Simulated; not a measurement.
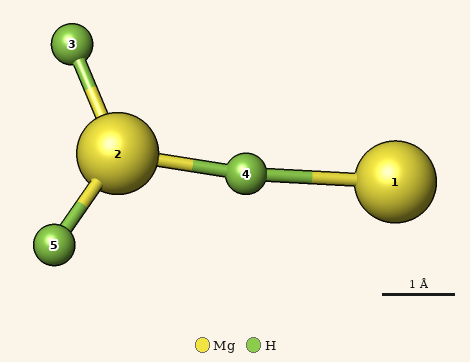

**Figure 1.** The input geometry (ball-and-stick view, seen at a tilt; atoms are numbered from 1 in the order of the input). Sticks mark near contacts. Bond lengths as drawn: H–Mg 1.78 to 2.16 Å.

**Mg₂H₃ (charge −1): molecular dynamics**

System: Mg₂H₃, charge −1.
Method: RKS r2SCAN-d4/6-31G*.

The geometry comes from this level: PBE-D4/def2-TZVPD. Figures and captions count atoms from 1; the log counts them from 0 in places.

**What the program printed**
```
Functional definition: r2SCAN
  name "r2SCAN"
  cite "Furness, Kaplan, Ning, Perdew & Sun, J. Phys. Chem. Lett. 11, 8208 (2020) doi:10.1021/acs.jpclett.0c02405"
  cite "Furness, Kaplan, Ning, Perdew & Sun, J. Phys. Chem. Lett. 11, 9248 (2020) doi:10.1021/acs.jpclett.0c03077"
  parent r2scan
  parameter k0 = 0.174
  parameter k1 = 0.065
  parameter a1 = 4.9479
  exchange = r2scan_x(k0 = k0, k1 = k1, a1 = a1)
  correlation = r2scan_c
these checks for a lower state are left out or cut short: starts
556 factors; their error is unknown
mean field evaluation 1: about -10934.3443 eV, gradient 1.1e1 eV
mean field evaluation 2: about -10934.7485 eV, gradient 6.1e0 eV
mean field evaluation 4: about -10934.9588 eV, gradient 1.2e-1 eV
mean field evaluation 8: about -10934.9110 eV, gradient 6.4e-3 eV
mean field -10934.91104038 eV, -401.8505687850 hartree, gradient 6.5e-5 eV, S^2 0.000000; 0 other end points of the search recorded, 0 dependent functions left out
the calculation of the forces begins
reference -10934.91105508 eV, -401.8505693252 hartree; 14, 14 occupied and 30, 30 virtual orbitals, 556 factors
md step     0: t =     0.00 fs  T =   800.0 K  F+E_penalty+E_count = -10934.98187557 eV  E_kin = 0.517040 eV  (22 SCF iters)
these checks for a lower state are left out or cut short: starts, cluster_reference, orbital_swaps, neighbouring_geometries, increment
556 factors; their error is unknown
mean field evaluation 16: about -10934.9068 eV, gradient 3.0e-2 eV
mean field -10934.90681069 eV, -401.8504133467 hartree, gradient 6.8e-5 eV, S^2 0.000000; 0 other end points of the search recorded, 0 dependent functions left out
[... from here on the field's lines of each further geometry are left out, up to the last ...]
md step     1: t =     0.50 fs  T =   787.2 K  F+E_penalty+E_count = -10934.97763270 eV  E_kin = 0.508761 eV  (24 SCF iters, 19 dispersion substeps)
md step     2: t =     1.00 fs  T =   728.7 K  F+E_penalty+E_count = -10934.96414959 eV  E_kin = 0.470969 eV  (24 SCF iters, 19 dispersion substeps)
md step     3: t =     1.50 fs  T =   720.5 K  F+E_penalty+E_count = -10934.94237074 eV  E_kin = 0.465642 eV  (24 SCF iters, 19 dispersion substeps)
md step     4: t =     2.00 fs  T =   772.8 K  F+E_penalty+E_count = -10934.91237125 eV  E_kin = 0.499448 eV  (24 SCF iters, 19 dispersion substeps)
md step     5: t =     2.50 fs  T =   713.4 K  F+E_penalty+E_count = -10934.87640980 eV  E_kin = 0.461095 eV  (24 SCF iters, 19 dispersion substeps)
md step     6: t =     3.00 fs  T =   642.0 K  F+E_penalty+E_count = -10934.83905122 eV  E_kin = 0.414951 eV  (25 SCF iters, 19 dispersion substeps)
md step     7: t =     3.50 fs  T =   635.1 K  F+E_penalty+E_count = -10934.80149843 eV  E_kin = 0.410472 eV  (24 SCF iters, 19 dispersion substeps)
md step     8: t =     4.00 fs  T =   549.7 K  F+E_penalty+E_count = -10934.76538333 eV  E_kin = 0.355280 eV  (24 SCF iters, 19 dispersion substeps)
md step     9: t =     4.50 fs  T =   473.9 K  F+E_penalty+E_count = -10934.73715037 eV  E_kin = 0.306300 eV  (24 SCF iters, 19 dispersion substeps)
md step    10: t =     5.00 fs  T =   440.7 K  F+E_penalty+E_count = -10934.72080777 eV  E_kin = 0.284815 eV  (23 SCF iters, 19 dispersion substeps)
md step    11: t =     5.50 fs  T =   436.0 K  F+E_penalty+E_count = -10934.72069244 eV  E_kin = 0.281778 eV  (22 SCF iters, 19 dispersion substeps)
md step    12: t =     6.00 fs  T =   476.5 K  F+E_penalty+E_count = -10934.73703143 eV  E_kin = 0.307985 eV  (24 SCF iters, 19 dispersion substeps)
md step    13: t =     6.50 fs  T =   481.8 K  F+E_penalty+E_count = -10934.76151844 eV  E_kin = 0.311378 eV  (24 SCF iters, 19 dispersion substeps)
md step    14: t =     7.00 fs  T =   486.3 K  F+E_penalty+E_count = -10934.78852712 eV  E_kin = 0.314301 eV  (25 SCF iters, 19 dispersion substeps)
the calculation of the forces begins
reference -10934.74980947 eV, -401.8446436583 hartree; 14, 14 occupied and 30, 30 virtual orbitals, 556 factors
these checks for a lower state are left out or cut short: starts
556 factors; their error is unknown
mean field -10934.74979474 eV, -401.8446431173 hartree, gradient 7.2e-5 eV, S^2 0.000000; 0 other end points of the search recorded, 0 dependent functions left out
the calculation of the forces begins
reference -10934.74980947 eV, -401.8446436583 hartree; 14, 14 occupied and 30, 30 virtual orbitals, 556 factors
md step    15: t =     7.50 fs  T =   549.2 K  F+E_penalty+E_count = -10934.81679419 eV  E_kin = 0.354921 eV  (13 SCF iters, 19 dispersion substeps)
```

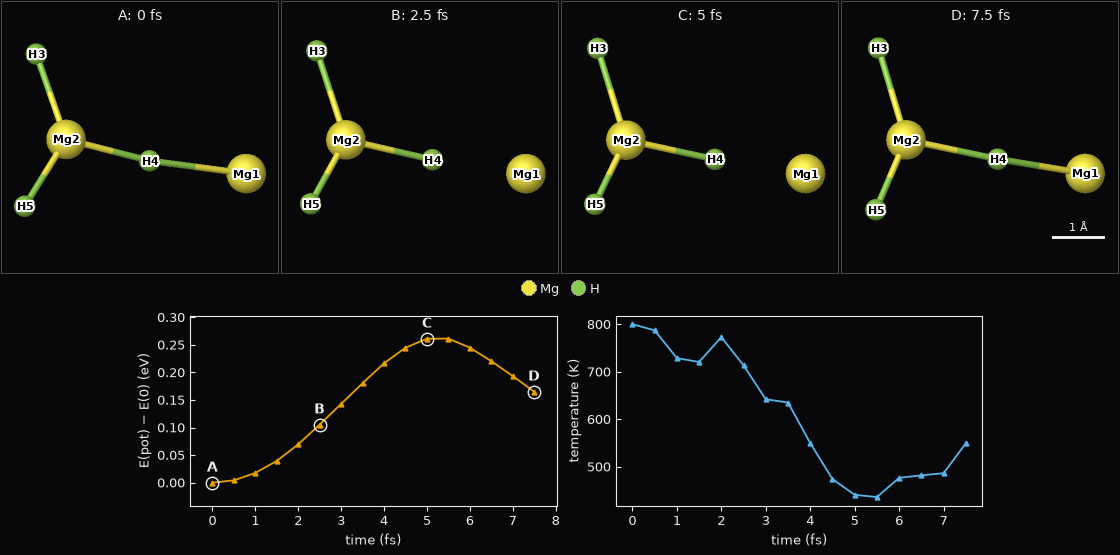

**Figure 2.** Frames of the molecular dynamics (ball-and-stick, seen at a tilt) above the curves, on which the letters mark them. The trajectory kept here has 16 frames over 7.5 fs. The temperature starts at 800 K, ranges from 436 to 800 K and averages 487 K over the second half. The potential energy ends 0.165 eV above its first value. After an unweighted best fit of the last frame on the first, the root-mean-square displacement is 0.14 Å.

```
Total energy: -10934.81680891 eV, -401.8471058423 hartree
Atom 0 at    -0.694790     0.376774    -3.024773 Å, force    -0.005137     0.000762    -0.035097 eV/Å
Atom 1 at     0.188697    -0.135474     0.821646 Å, force    -0.458712     1.712839    -0.560974 eV/Å
Atom 2 at    -0.106869     1.517068     1.723425 Å, force     0.137777    -0.649489    -0.215586 eV/Å
Atom 3 at    -0.055487     0.049520    -1.109818 Å, force     0.031790     0.036911     0.349490 eV/Å
Atom 4 at     0.562841    -1.700611     1.160443 Å, force     0.294283    -1.101023     0.462167 eV/Å
Dipole moment:     0.163596    -0.151758     0.265901 e Å
Checks for a lower state left out: starts
```

**Trajectory as extended XYZ (Å, eV, eV/Å), 16 frames, from step=0 to step=15**
```
5
Properties=species:S:1:pos:R:3:forces:R:3 step=0 time_fs=0.0 energy=-10934.98188 temperature=800.0
Mg   -0.7278    0.3422   -3.0385    0.0347  -0.0227   0.1256
Mg    0.1996   -0.0913    0.8271   -0.0038   0.0008   0.0311
H    -0.1603    1.3796    1.7653   -0.0101   0.0478   0.0199
H    -0.1772    0.0010   -0.9807   -0.0416   0.0215  -0.1777
H     0.8656   -1.6315    1.4268    0.0208  -0.0473   0.0011
5
Properties=species:S:1:pos:R:3:forces:R:3 step=1 time_fs=0.5 energy=-10934.97763 temperature=787.2
Mg   -0.7266    0.3446   -3.0379    0.0332  -0.0216   0.1175
Mg    0.1995   -0.0953    0.8275   -0.1162   0.2904  -0.0433
H    -0.1563    1.3948    1.7660    0.0120  -0.0394  -0.0241
H    -0.1729    0.0063   -0.9878   -0.0376   0.0239  -0.1440
H     0.8392   -1.6181    1.4008    0.1087  -0.2533   0.0940
5
Properties=species:S:1:pos:R:3:forces:R:3 step=2 time_fs=1.0 energy=-10934.96415 temperature=728.7
Mg   -0.7252    0.3470   -3.0374    0.0311  -0.0201   0.1075
Mg    0.1994   -0.0992    0.8277   -0.2279   0.5858  -0.1306
H    -0.1526    1.4086    1.7652    0.0306  -0.1147  -0.0592
H    -0.1676    0.0123   -0.9961   -0.0319   0.0247  -0.1052
H     0.8129   -1.6060    1.3762    0.1981  -0.4757   0.1876
5
Properties=species:S:1:pos:R:3:forces:R:3 step=3 time_fs=1.5 energy=-10934.94237 temperature=720.5
Mg   -0.7237    0.3494   -3.0369    0.0285  -0.0182   0.0953
Mg    0.1993   -0.1032    0.8278   -0.3372   0.8890  -0.2237
H    -0.1486    1.4218    1.7639    0.0473  -0.1842  -0.0898
H    -0.1619    0.0190   -1.0054   -0.0247   0.0236  -0.0614
H     0.7867   -1.5952    1.3534    0.2860  -0.7101   0.2796
5
Properties=species:S:1:pos:R:3:forces:R:3 step=4 time_fs=2.0 energy=-10934.91237 temperature=772.8
Mg   -0.7216    0.3516   -3.0363    0.0248  -0.0158   0.0797
Mg    0.1990   -0.1073    0.8277   -0.4467   1.2076  -0.3216
H    -0.1454    1.4355    1.7622    0.0641  -0.2550  -0.1198
H    -0.1565    0.0258   -1.0162   -0.0151   0.0211  -0.0093
H     0.7605   -1.5859    1.3310    0.3729  -0.9579   0.3711
5
Properties=species:S:1:pos:R:3:forces:R:3 step=5 time_fs=2.5 energy=-10934.87641 temperature=713.4
Mg   -0.7190    0.3537   -3.0353    0.0215  -0.0137   0.0656
Mg    0.1985   -0.1114    0.8275   -0.5467   1.5238  -0.4105
H    -0.1434    1.4501    1.7594    0.0809  -0.3261  -0.1476
H    -0.1492    0.0316   -1.0260   -0.0073   0.0193   0.0344
H     0.7344   -1.5790    1.3099    0.4517  -1.2034   0.4581
5
Properties=species:S:1:pos:R:3:forces:R:3 step=6 time_fs=3.0 energy=-10934.83905 temperature=642.0
Mg   -0.7162    0.3557   -3.0344    0.0193  -0.0123   0.0558
Mg    0.1978   -0.1153    0.8274   -0.6280   1.8088  -0.4829
H    -0.1418    1.4643    1.7565    0.0964  -0.3930  -0.1720
H    -0.1406    0.0352   -1.0341   -0.0027   0.0208   0.0655
H     0.7094   -1.5757    1.2897    0.5149  -1.4243   0.5335
5
Properties=species:S:1:pos:R:3:forces:R:3 step=7 time_fs=3.5 energy=-10934.80150 temperature=635.1
Mg   -0.7133    0.3578   -3.0337    0.0175  -0.0114   0.0475
Mg    0.1969   -0.1191    0.8271   -0.6928   2.0636  -0.5473
H    -0.1398    1.4765    1.7540    0.1089  -0.4507  -0.1913
H    -0.1313    0.0368   -1.0420   -0.0001   0.0253   0.0930
H     0.6865   -1.5747    1.2683    0.5666  -1.6269   0.5981
5
Properties=species:S:1:pos:R:3:forces:R:3 step=8 time_fs=4.0 energy=-10934.76538 temperature=549.7
Mg   -0.7107    0.3603   -3.0329    0.0153  -0.0103   0.0380
Mg    0.1956   -0.1227    0.8265   -0.7429   2.2890  -0.6040
H    -0.1373    1.4868    1.7519    0.1182  -0.5005  -0.2079
H    -0.1219    0.0377   -1.0508    0.0023   0.0302   0.1229
H     0.6656   -1.5751    1.2477    0.6070  -1.8085   0.6509
5
Properties=species:S:1:pos:R:3:forces:R:3 step=9 time_fs=4.5 energy=-10934.73715 temperature=473.9
Mg   -0.7082    0.3628   -3.0320    0.0129  -0.0090   0.0281
Mg    0.1942   -0.1260    0.8256   -0.7719   2.4549  -0.6465
H    -0.1345    1.4953    1.7487    0.1254  -0.5403  -0.2186
H    -0.1142    0.0391   -1.0591    0.0056   0.0331   0.1525
H     0.6467   -1.5783    1.2297    0.6281  -1.9387   0.6845
5
Properties=species:S:1:pos:R:3:forces:R:3 step=10 time_fs=5.0 energy=-10934.72081 temperature=440.7
Mg   -0.7056    0.3651   -3.0311    0.0101  -0.0075   0.0176
Mg    0.1928   -0.1289    0.8248   -0.7743   2.5440  -0.6725
H    -0.1307    1.5029    1.7440    0.1306  -0.5730  -0.2240
H    -0.1066    0.0416   -1.0674    0.0100   0.0333   0.1834
H     0.6290   -1.5859    1.2145    0.6236  -1.9967   0.6956
5
Properties=species:S:1:pos:R:3:forces:R:3 step=11 time_fs=5.5 energy=-10934.72069 temperature=436.0
Mg   -0.7032    0.3673   -3.0302    0.0073  -0.0059   0.0072
Mg    0.1915   -0.1311    0.8241   -0.7428   2.5285  -0.6747
H    -0.1253    1.5091    1.7400    0.1334  -0.5999  -0.2277
H    -0.0972    0.0440   -1.0762    0.0139   0.0340   0.2159
H     0.6127   -1.5993    1.2012    0.5881  -1.9567   0.6792
5
Properties=species:S:1:pos:R:3:forces:R:3 step=12 time_fs=6.0 energy=-10934.73703 temperature=476.5
Mg   -0.7009    0.3695   -3.0291    0.0043  -0.0042  -0.0038
Mg    0.1903   -0.1328    0.8234   -0.6826   2.4028  -0.6546
H    -0.1201    1.5125    1.7372    0.1349  -0.6195  -0.2290
H    -0.0866    0.0464   -1.0852    0.0179   0.0349   0.2511
H     0.5984   -1.6193    1.1890    0.5255  -1.8139   0.6363
5
Properties=species:S:1:pos:R:3:forces:R:3 step=13 time_fs=6.5 energy=-10934.76152 temperature=481.8
Mg   -0.6987    0.3719   -3.0278    0.0009  -0.0024  -0.0156
Mg    0.1894   -0.1340    0.8229   -0.6102   2.2088  -0.6247
H    -0.1160    1.5154    1.7341    0.1369  -0.6368  -0.2290
H    -0.0757    0.0484   -1.0945    0.0230   0.0353   0.2890
H     0.5853   -1.6438    1.1784    0.4494  -1.6049   0.5803
5
Properties=species:S:1:pos:R:3:forces:R:3 step=14 time_fs=7.0 energy=-10934.78853 temperature=486.3
Mg   -0.6967    0.3744   -3.0264   -0.0023  -0.0008  -0.0262
Mg    0.1889   -0.1347    0.8224   -0.5354   1.9767  -0.5933
H    -0.1120    1.5172    1.7296    0.1382  -0.6475  -0.2251
H    -0.0652    0.0492   -1.1029    0.0278   0.0363   0.3228
H     0.5735   -1.6708    1.1689    0.3717  -1.3649   0.5218
5
Properties=species:S:1:pos:R:3:forces:R:3 step=15 time_fs=7.5 energy=-10934.81679 temperature=549.2
Mg   -0.6948    0.3768   -3.0248   -0.0051   0.0008  -0.0351
Mg    0.1887   -0.1355    0.8216   -0.4587   1.7128  -0.5610
H    -0.1069    1.5171    1.7234    0.1378  -0.6495  -0.2156
H    -0.0555    0.0495   -1.1098    0.0318   0.0369   0.3495
H     0.5628   -1.7006    1.1604    0.2943  -1.1010   0.4622
```

The run was set up as follows.

**Input**
```yaml
crystal:
  periodic: [false, false, false]
  atoms:
    - {symbol: Mg, position_ang: [-0.727788, 0.342192, -3.038454]}
    - {symbol: Mg, position_ang: [0.199646, -0.091311, 0.827131]}
    - {symbol: H, position_ang: [-0.160285, 1.379617, 1.765271]}
    - {symbol: H, position_ang: [-0.177211, 0.000974, -0.980706]}
    - {symbol: H, position_ang: [0.865628, -1.631472, 1.426768]}
basis:
  gaussian: {orbitals: "6-31G*"}
total_charge: -1
hamiltonian: {xc: {name: r2SCAN}, dispersion: d4}
md: {timestep: 0.5 fs, n_steps: 15, ensemble: nvt_langevin, temperature: 1000, initial_velocities: maxwell_boltzmann, friction: 0.01, seed: 572}
scf: {omitted_lower_state_checks: [starts]}
```

Launched with:
```bash
dft run in.yaml --threads 4 --pin off --events-out ev --progress --plain --max-ram 3916MiB
```

**Results in brief**

```json
{"quantity": "outcome", "value": "finished"}
{"quantity": "mean temperature over the second half", "value": "487 K"}
{"quantity": "trajectory", "value": "15 steps, 7.5 fs"}
{"quantity": "ensemble", "value": "nvt_langevin"}
{"quantity": "temperature in the input", "value": "1000 K"}
{"quantity": "time step", "value": "0.5 fs"}
{"quantity": "potential energy (last step)", "value": "−10934.8168 eV"}
{"quantity": "mean-field energy (last step)", "value": "−10934.7498 eV"}
{"quantity": "dispersion energy (last step)", "value": "−0.0670 eV"}
{"quantity": "SCF solution under orbital rotations (last step)", "value": "stable"}
{"quantity": "largest force (length of the vector) (last step)", "value": "1.860 eV/Å"}
{"quantity": "hardware", "value": "4 threads of Arm Neoverse V1, 23 GiB of memory available, shared host"}
{"quantity": "wall time", "value": "9.5 s (CPU time 34 s)"}
{"quantity": "peak memory", "value": "0.13 GiB"}
```

So short a trajectory is not equilibrated. The logged temperature at the start can lie below the typed one, since it is counted over all degrees of freedom. The temperature stays far from the 1000 K of the thermostat over the second half: the run isn't equilibrated.
